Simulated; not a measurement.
# SiH₃ (doublet): inputs that go wrong at distance H1–H2 along a hydrogen transfer = 0.890 Å

2 inputs are run for SiH₃ (doublet) as typed; the log has to tell whether the result can be used and what must change.

The runs use an electronic-structure code, Gaussian basis; the settings change from run to run.

### Step 1. The geometry

The geometry derives from fragments relaxed apart (PBE0/def2-TZVP) and kept rigid, so it is no stationary point. A hydrogen atom is moved between rigid fragments.

4 atoms, charge 0, spin multiplicity 2.

Atoms are counted from 1 here; the program's logs count them from 0.

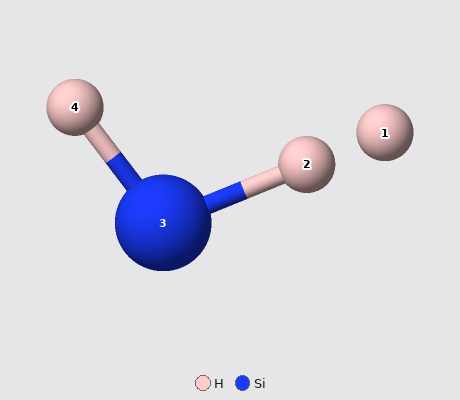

The geometry (hydrogen pink, silicon blue); atoms are numbered from 1 in the order of the file.

Coordinates:

```xyz
4
H3Si
H    -2.40213    0.04794    0.00000
H    -1.51213    0.04794    0.00000
Si    0.12187    0.04794    0.00000
H     0.51831   -1.43158    0.00000
```

### Step 2. Try 1

Input file in.yaml:

```yaml
crystal:
  periodic: [false, false, false]
  atoms:
    - {symbol: H, position_ang: [-2.402126, 0.047936, 0.000000]}
    - {symbol: H, position_ang: [-1.512126, 0.047936, 0.000000]}
    - {symbol: Si, position_ang: [0.121874, 0.047936, 0.000000]}
    - {symbol: H, position_ang: [0.518309, -1.431577, 0.000000]}
basis:
  gaussian: {orbitals: cc-pVDZ}
magnetization: {spin_polarized: false, initial_magnetization: 1}
correlation: {method: sc_nevpt2, electrons: outside_noble_gas}
scf: {lower_state_search: off}
```

Launch:

```console
> dft run in.yaml --threads 1 --pin off --events-out ev --progress --plain --max-ram 2393MiB
```

What it wrote:

```text
Error: this correlation method needs an active space: name one as the reference
```

Run time: 0.03 s. Hardware: 1 thread of Intel Xeon Platinum 8375C at 2.90GHz, shared host.

**Diagnosis.** The run was refused. This method needs an active space and has none. To mend it, add an active_space block.

### Step 3. Try 2

Input file in.yaml:

```yaml
crystal:
  periodic: [false, false, false]
  atoms:
    - {symbol: H, position_ang: [-2.402126, 0.047936, 0.000000]}
    - {symbol: H, position_ang: [-1.512126, 0.047936, 0.000000]}
    - {symbol: Si, position_ang: [0.121874, 0.047936, 0.000000]}
    - {symbol: H, position_ang: [0.518309, -1.431577, 0.000000]}
basis:
  gaussian: {orbitals: def2-SVP}
magnetization: {spin_polarized: false, initial_magnetization: 1}
correlation: {method: fic_mrcisd_q, electrons: outside_noble_gas, active_space: {window: {electrons: 2, orbitals: 200}}}
```

The command is unchanged.

What it wrote:

```text
Functional definition: HF
  name "HF"
  cite "Fock, Z. Phys. 61, 126 (1930) doi:10.1007/BF01340294"
  parent pbe
  exchange = exact_x
  correlation = 0
323 factors; integrals over basis functions are off by at most 1.3e-3 eV
mean field evaluation 1: about -7902.1582 eV, gradient 8.8e0 eV
mean field evaluation 2: about -7902.1582 eV, gradient 8.8e0 eV
mean field evaluation 4: about -7902.6356 eV, gradient 4.8e-1 eV
mean field evaluation 8: about -7902.6377 eV, gradient 6.3e-5 eV
mean field evaluation 16: about -7902.0891 eV, gradient 3.2e-6 eV
mean field evaluation 32: about -7902.0891 eV, gradient 3.2e-6 eV
mean field -7902.63769185 eV, -290.4165785752 hartree, gradient 1.8e-6 eV, S^2 0.750000; 6 other end points of the search recorded, 0 dependent functions left out
reference -7902.63769185 eV, -290.4165785752 hartree; 9, 8 occupied and 24, 25 virtual orbitals, 323 factors
Error: 2 electrons in 200 orbitals form no window around the highest filled level of the reference
```

It took 0.27 s on 1 thread of Intel Xeon Platinum 8375C at 2.90GHz, shared host.

What is wrong: The run stopped with an error. The active window can't be built from these electrons and orbitals. Fix: choose counts that fit the spin, the electrons and the basis.

### Step 4. Summary

```
try                     level                ended                                                               cause    time
  1       'sc_nevpt2'/cc-pVDZ              refused                      this method needs an active space and has none  0.03 s
  2  MRCISD+Q(2,200)/def2-SVP  stopped by an error  the active window can't be built from these electrons and orbitals  0.27 s
```

1 refused, 1 stopped by an error.
